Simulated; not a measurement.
# Infrared and Raman spectrum of K₂Te from first principles

K₂Te (space group Fm3̄m, No. 225), with a = 7.923 Å. Zone-centre modes computed with LDA by linear response. Each line is drawn with a width of 4 cm⁻¹, chosen for the plot; the lines are those of transverse modes, and the longitudinal ones of polar modes lie higher.

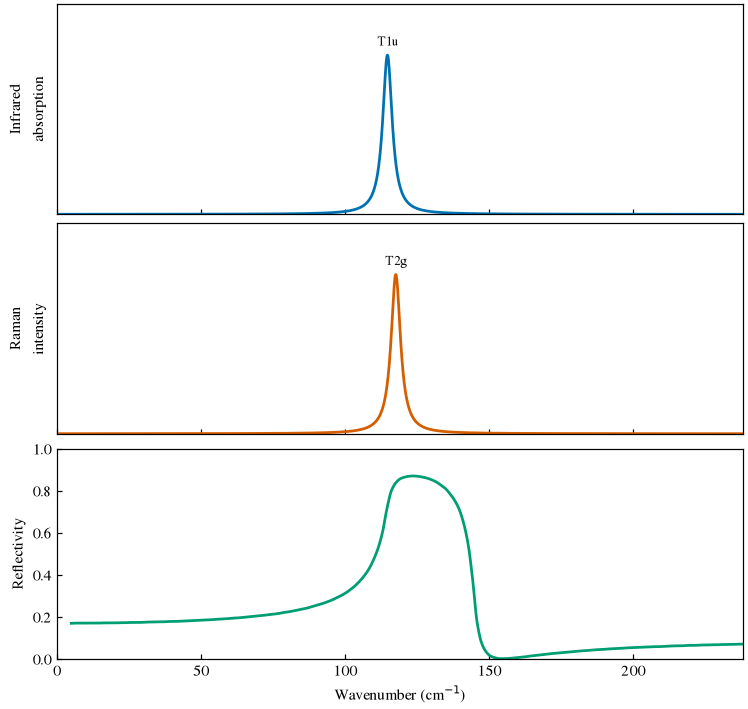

The primitive cell has three atoms, so there are 6 optical modes at the zone centre; they fall on two frequencies. Only the T1u mode at 114.7 cm⁻¹ shows in the infrared spectrum. Only the T2g mode at 117.6 cm⁻¹ shows in the Raman spectrum. The crystal has a centre of inversion, so no mode shows in both spectra. The vibrations raise the dielectric constant from 3.61 (electrons alone) to 5.75. By the Lyddane–Sachs–Teller relation the longitudinal partner of the single infrared mode then lies at 145 cm⁻¹. More than 80 % of the light is reflected from about 115 to 135 cm⁻¹: the reststrahlen band. The reflectivity treats each mode as an oscillator whose damping is assumed to be 2 % of its frequency.

| frequency (cm⁻¹) | modes | symmetry | infrared (strongest = 100) | Raman (strongest = 100) |
| --- | --- | --- | --- | --- |
| 114.7 | 3 | T1u | 100 | 0 |
| 117.6 | 3 | T2g | 0 | 100 |

Cost of the run (DFPT phonons and Raman tensors, LDA, K2Te, 3 atoms, k-mesh 6×6×6, cutoff 1115.7 eV): 5.5 min of wall time on 4 threads of Arm Neoverse V1, shared host.
